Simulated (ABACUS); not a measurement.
**Band-structure run, with input and output: Ni (part 1 of 2)**

Ni (1 atom in the cell), computed with Kohn-Sham DFT of a periodic cell, TPSS, SG15 ONCV 1.2 PBE, spin-polarised (ABACUS 3.10.1).

The structure derives from a Materials Project entry.

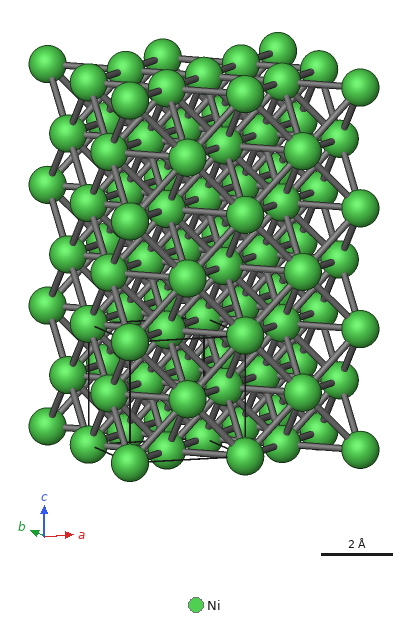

*The structure as given in the input (ball-and-stick view of the cell 4 times as large as that of the calculation, set on its symmetry axes, repeated 2 × 2 × 3, seen slightly off an axis).*

Near neighbours in the crystal (not all of them lie inside the picture): Ni has 12 Ni at 2.46 Å.

**The input**
```
INPUT_PARAMETERS
suffix              Ni
calculation         scf
basis_type          pw
pseudo_dir          ./
symmetry            1
dft_functional      MGGA_X_TPSS+MGGA_C_TPSS
ecutwfc             113
pseudo_rcut         10
nspin               2
nbands              20
ks_solver           dav
smearing_method     fd
smearing_sigma      0.00367493
scf_thr             1e-08
scf_nmax            100
mixing_type         broyden
mixing_beta         0.4
cal_force           1
cal_stress          1
mixing_tau          1
out_chg             1
kpar                4
```

**File STRU**
```
ATOMIC_SPECIES
Ni 58.6934 Ni_ONCV_PBE-1.2.upf

LATTICE_CONSTANT
1.8897261246

LATTICE_VECTORS
0.0000000000 1.7375729330 1.7375729330
1.7375729330 0.0000000000 1.7375729330
1.7375729330 1.7375729330 0.0000000000

ATOMIC_POSITIONS
Cartesian

Ni
0.0
1
0.0000000000 0.0000000000 0.0000000000 1 1 1 mag 1
```

**File KPT**
```
K_POINTS
0
Gamma
8 8 8 0 0 0
```

Launch command:
```bash
OMP_NUM_THREADS=1 mpirun -np 4 abacus > log
```

**The program's output**
```
ABACUS v3.10.1

               Atomic-orbital Based Ab-initio Computation at UStc

 ------------------------------------------------------------------------------------

 READING GENERAL INFORMATION
                           global_out_dir = OUT.Ni/
                           global_in_card = INPUT
                               pseudo_dir = ./
                              orbital_dir =
                                    DSIZE = 4
                                    GSIZE = 1

 READING UNITCELL INFORMATION
                                    ntype = 1
                  lattice constant (Bohr) = 1.88973
              lattice constant (Angstrom) = 1

 READING ATOM TYPE 1
                               atom label = Ni
                      L=0, number of zeta = 1
                      L=1, number of zeta = 1
                      L=2, number of zeta = 1
             number of atom for this type = 1
               magnetization of element 1 = 1

                        TOTAL ATOM NUMBER = 1
CARTESIAN COORDINATES ( UNIT =       1.889726124600 Bohr ).
    atom                   x                   y                   z     mag                  vx                  vy                  vz
tauc_Ni1            0.0000000000        0.0000000000        0.0000000000  1.0000        0.0000000000        0.0000000000        0.0000000000

                          Volume (Bohr^3) = 70.8037
                             Volume (A^3) = 10.492

 Lattice vectors: (Cartesian coordinate: in unit of a_0)
                   +0            +1.73757            +1.73757
             +1.73757                  +0            +1.73757
             +1.73757            +1.73757                  +0
 Reciprocal vectors: (Cartesian coordinate: in unit of 2 pi/a_0)
            -0.287758           +0.287758           +0.287758
            +0.287758           -0.287758           +0.287758
            +0.287758           +0.287758           -0.287758
 The esolver type has been set to : ksdft_pw

                PAO radial cut off (Bohr) = 10

 Read in pseudopotential file is Ni_ONCV_PBE-1.2.upf
                     pseudopotential type = NC
          exchange-correlation functional = PBE
                 nonlocal core correction = 0
                        valence electrons = 18
                                     lmax = 2
                           number of zeta = 0
                     number of projectors = 6
                           L of projector = 0
                           L of projector = 0
                           L of projector = 1
                           L of projector = 1
                           L of projector = 2
                           L of projector = 2
 XC functional updated to : MGGA_X_TPSS+MGGA_C_TPSS
          exchange-correlation functional = MGGA_X_TPSS+MGGA_C_TPSS
     initial pseudo atomic orbital number = 0
 The readin total magnetization is 1

 SETUP THE ELECTRONS NUMBER
            electron number of element Ni = 18
      total electron number of element Ni = 18
            AUTOSET number of electrons:  = 18
                           occupied bands = 9
                                   NBANDS = 20
                                   NLOCAL = 9

%%%%%%%%%%%%%%%%%%%%%%%%%%%%%%%%%%%%%%%%%%%%%%%%%%%%%%%%%%%%%%%%%%%%%%%%%%%%%%%%%%%%%%%%%%%%%%%%%%%%%%%%%%
 Warning: the number of valence electrons in pseudopotential > 10 for Ni: [Ar] 3d8 4s2
 Pseudopotentials with additional electrons can yield (more) accurate outcomes, but may be less efficient.
 If you're confident that your chosen pseudopotential is appropriate, you can safely ignore this warning.
%%%%%%%%%%%%%%%%%%%%%%%%%%%%%%%%%%%%%%%%%%%%%%%%%%%%%%%%%%%%%%%%%%%%%%%%%%%%%%%%%%%%%%%%%%%%%%%%%%%%%%%%%%

 SETUP THE PLANE WAVE BASIS
 energy cutoff for charge/potential (unit:Ry) = 452
            fft grid for charge/potential = [ 32, 32, 32 ]
                        fft grid division = [ 1, 1, 1 ]
        big fft grid for charge/potential = [ 32, 32, 32 ]
                                     nbxx = 32768
                                     nrxx = 32768

 SETUP PLANE WAVES FOR CHARGE/POTENTIAL
                    number of plane waves = 11575
                         number of sticks = 673

 PARALLEL PW FOR CHARGE/POTENTIAL
     PROC   COLUMNS(POT)             PW
        1            673          11575
 --------------- sum -------------------
        1            673          11575
                            number of |g| = 167
                                  max |g| = 40.7398
                                  min |g| = 0

----------- Double Check Mixing Parameters Begin ------------
mixing_type: broyden
mixing_beta: 0.4
mixing_gg0: 1
mixing_gg0_min: 0.1
mixing_beta_mag: 1.6
mixing_gg0_mag: 0
mixing_ndim: 8
----------- Double Check Mixing Parameters End ------------

 LATTICE VECTORS: (CARTESIAN COORDINATE: IN UNIT OF A0)
                   +0            +1.73757            +1.73757
             +1.73757                  +0            +1.73757
             +1.73757            +1.73757                  +0
                       right hand lattice = 1
                                   NORM_A = 2.4573
                                   NORM_B = 2.4573
                                   NORM_C = 2.4573
                           ALPHA (DEGREE) = 60
                           BETA  (DEGREE) = 60
                           GAMMA (DEGREE) = 60

 The lattice vectors have been changed (STRU_SIMPLE.cif)

(for optimal symmetric configuration:)
                             BRAVAIS TYPE = 3
                     BRAVAIS LATTICE NAME = 03. Cubic F (face-centered)
                                    ibrav = 3
                                    IBRAV = 3
                                  BRAVAIS = FACE CENTERED CUBIC
                       LATTICE CONSTANT A = 3.47515
Original cell was already a primitive cell.
                        ROTATION MATRICES = 48
              PURE POINT GROUP OPERATIONS = 48
                   SPACE GROUP OPERATIONS = 48
                              POINT GROUP = O_h
               POINT GROUP IN SPACE GROUP = O_h

 SETUP K-POINTS
                                    nspin = 2
                   Input type of k points = Monkhorst-Pack(Gamma)
                                   nkstot = 512
                       right hand lattice = 1
(for reciprocal lattice: )
                             BRAVAIS TYPE = 2
                     BRAVAIS LATTICE NAME = 02. Cubic I (body-centered)
                                    ibrav = 2
                       right hand lattice = 1
(for k-lattice: )
                             BRAVAIS TYPE = 2
                     BRAVAIS LATTICE NAME = 02. Cubic I (body-centered)
                                    ibrav = 2
                       right hand lattice = 1
                        ROTATION MATRICES = 48
                               nkstot_ibz = 29
K-POINTS REDUCTION ACCORDING TO SYMMETRY
     IBZ    DIRECT_X    DIRECT_Y    DIRECT_Z  WEIGHT  ibz2bz
       1  0.00000000  0.00000000  0.00000000  0.0020       0
       2  0.12500000  0.12500000  0.12500000  0.0156       1
       3  0.25000000  0.25000000  0.25000000  0.0156       2
       4  0.37500000  0.37500000  0.37500000  0.0156       3
       5  0.50000000  0.50000000  0.50000000  0.0078       4
       6  0.12500000  0.12500000  0.00000000  0.0117       9
       7  0.25000000  0.25000000  0.12500000  0.0469      10
       8  0.37500000  0.37500000  0.25000000  0.0469      11
       9  0.50000000  0.50000000  0.37500000  0.0469      12
      10  0.50000000  0.37500000  0.37500000  0.0469      13
      11  0.37500000  0.25000000  0.25000000  0.0469      14
      12  0.12500000  0.12500000  0.25000000  0.0234      15
      13  0.25000000  0.25000000  0.00000000  0.0117      18
      14  0.37500000  0.37500000  0.12500000  0.0469      19
      15  0.50000000  0.50000000  0.25000000  0.0469      20
      16 -0.37500000  0.37500000  0.37500000  0.0469      21
      17  0.50000000  0.25000000  0.25000000  0.0234      22
      18  0.37500000  0.37500000  0.00000000  0.0117      27
      19  0.50000000  0.50000000  0.12500000  0.0469      28
      20 -0.25000000  0.37500000  0.37500000  0.0234      29
      21  0.50000000  0.50000000  0.00000000  0.0059      36
      22  0.37500000  0.25000000  0.12500000  0.0469      83
      23  0.50000000  0.37500000  0.25000000  0.0938      84
      24  0.50000000  0.37500000 -0.37500000  0.0469      85
      25  0.50000000  0.37500000  0.12500000  0.0469      92
      26  0.50000000  0.37500000 -0.25000000  0.0938      93
      27 -0.37500000  0.37500000  0.25000000  0.0469      94
      28 -0.12500000  0.50000000  0.37500000  0.0234     101
      29  0.50000000  0.25000000 -0.25000000  0.0117     166

                               nkstot now = 29
[... K-POINTS DIRECT COORDINATES: 29 rows ...]

           k-point number in this process = 8
       minimum distributed K point number = 7
[... stars of the k points ...]
                             nks(nspin=2) = 16
                          nkstot(nspin=2) = 58

[... K-POINTS CARTESIAN COORDINATES: 16 rows ...]

[... K-POINTS DIRECT COORDINATES: 16 rows ...]

 SETUP PLANE WAVES FOR WAVE FUNCTIONS
     energy cutoff for wavefunc (unit:Ry) = 113
              fft grid for wave functions = [ 32, 32, 32 ]
                    number of plane waves = 1807
                         number of sticks = 199

 PARALLEL PW FOR WAVE FUNCTIONS
     PROC   COLUMNS(POT)             PW
        1            199           1807
 --------------- sum -------------------
        1            199           1807

 SETUP NONLOCAL PSEUDOPOTENTIALS IN PLANE WAVE BASIS
 Ni non-local projectors:
 projector 1 L=0
 projector 2 L=0
 projector 3 L=1
 projector 4 L=1
 projector 5 L=2
 projector 6 L=2
      TOTAL NUMBER OF NONLOCAL PROJECTORS = 18

 Init Non-Local PseudoPotential table :
 Init Non-Local-Pseudopotential done.

                                     npwx = 1459

 -------------------------------------------
 SELF-CONSISTENT
 -------------------------------------------
                                 init_chg = atomic

 PW ALGORITHM --------------- ION=   1  ELEC=   1--------------------------------
 Notice: Threshold on eigenvalues was too large.
 hsover_error=0.18 > DRHO=0.0220375
 Origin diag ethr = 0.01
 New diag ethr = 0.00012243
          total magnetism (Bohr mag/cell) = 0.699215
       absolute magnetism (Bohr mag/cell) = 0.728363
                        nelec for spin up = 9.34961
                      nelec for spin down = 8.65039

 Density error is 0.0213933596652
                          Error Threshold = 0.000122430327135
----------------------------------------------------------
     Energy           Rydberg                 eV
----------------------------------------------------------
 E_KohnSham     -308.1074947463      -4192.0175250549
 E_Harris       -309.3526141108      -4208.9582431020
 E_Fermi        1.5430027662         20.9936296501
----------------------------------------------------------

 PW ALGORITHM --------------- ION=   1  ELEC=   2--------------------------------
          total magnetism (Bohr mag/cell) = 0.669076234671
       absolute magnetism (Bohr mag/cell) = 0.737362876962
                        nelec for spin up = 9.33453811734
                      nelec for spin down = 8.66546188266

 Density error is 0.00671760970808
                          Error Threshold = 0.00011885199814
----------------------------------------------------------
     Energy           Rydberg                 eV
----------------------------------------------------------
 E_KohnSham     -308.1315879470      -4192.3453298676
 E_Harris       -307.0176810637      -4177.1898492132
 E_Fermi        1.4980531551         20.3820588167
----------------------------------------------------------

 PW ALGORITHM --------------- ION=   1  ELEC=   3--------------------------------
          total magnetism (Bohr mag/cell) = 0.696701539763
       absolute magnetism (Bohr mag/cell) = 0.753366783463
                        nelec for spin up = 9.34835076988
                      nelec for spin down = 8.65164923012

 Density error is 0.00118337189304
                          Error Threshold = 3.73200539338e-05
----------------------------------------------------------
     Energy           Rydberg                 eV
----------------------------------------------------------
 E_KohnSham     -308.1508647120      -4192.6076037097
 E_Harris       -307.6991968170      -4186.4623467348
 E_Fermi        1.5161022043         20.6276287291
----------------------------------------------------------

 PW ALGORITHM --------------- ION=   1  ELEC=   4--------------------------------
          total magnetism (Bohr mag/cell) = 0.698823668007
       absolute magnetism (Bohr mag/cell) = 0.769435195347
                        nelec for spin up = 9.349411834
                      nelec for spin down = 8.650588166
```
